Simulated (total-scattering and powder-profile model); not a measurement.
# Thermal motion in the pair distribution function of SrBiIO₂

SrBiIO₂ in the orthorhombic space group Cmcm; a = 5.872 Å, b = 13.534 Å and c = 5.736 Å. G(r) was computed for X-rays from the same positions with three strengths of thermal motion, and cut at Q = 24 Å⁻¹.

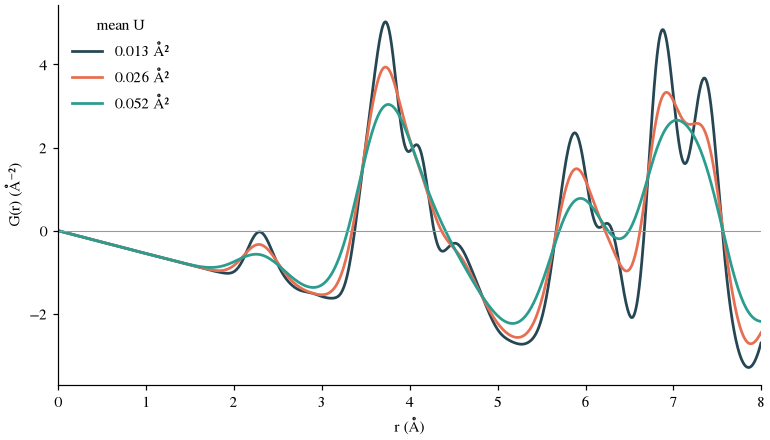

The highest peak shown, at 3.72 Å, sinks from 5.0 to 3.0 Å⁻² as the mean square displacement of the atoms (along one direction) goes from 0.013 to 0.052 Å². A pair's distance spreads by the displacements of both atoms, so its peak has the variance Uᵢ + Uⱼ; the number of pairs, and with it the area, stays. The model lets near neighbours move partly together, which keeps the first peaks sharper than the far ones.
